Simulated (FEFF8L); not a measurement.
# EXAFS of Nb₂CoO₆ at the Co K edge at several temperatures

Nb₂CoO₆ in the orthorhombic space group Pbcn, a = 14.148 Å, b = 5.712 Å and c = 5.045 Å. The EXAFS of the Co atoms was computed with FEFF from the structure: scattering paths within 4.5 Å, amplitude factor 1. Left: the oscillations, weighted by k². Right: the size of their Fourier transform over k from 3 to 14.5 1/Å. The nearest neighbours are six O at 2.04 to 2.15 Å, two O at 3.19 Å, two Co at 3.27 Å and two O at 3.41 Å.

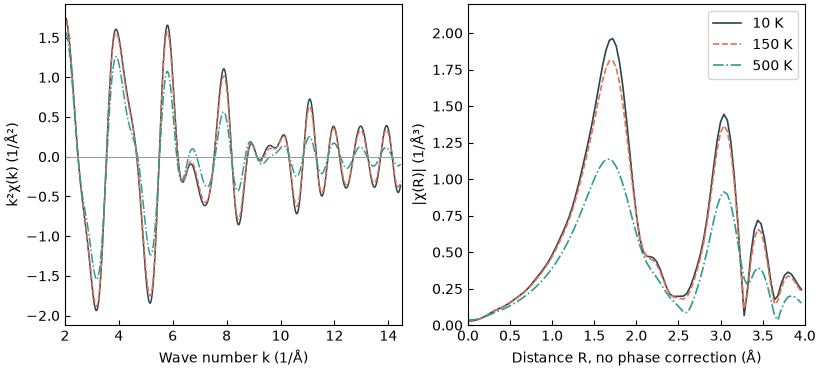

From 10 to 500 K the oscillations between 8 and 12 1/Å shrink to 44 % of their size, and the transform's peak at 1.71 Å, the highest at 10 K, to 58 %. The thermal motion of the atoms smears the distances, which damps the signal more the larger k is. Its size comes from a correlated Debye model with an assumed Debye temperature of 560 K, not from measured or computed vibrations. One Debye temperature serves for all pairs, so stiff bonds are damped too much and soft ones too little. One structure serves for all temperatures, so expansion and phase changes aren't included.

What the underlying runs cost (FEFF8L, Nb2CoO6, core hole full), all on 1 thread of Arm Neoverse N1, shared host:

| run | runs | wall time |
| --- | --- | --- |
| EXAFS paths | 1 | 51 s |
| EXAFS from stored paths | 2 | 0.2 to 0.21 s each |

Each time is that of one step. Some steps read the files of earlier runs, which need not all be listed here.
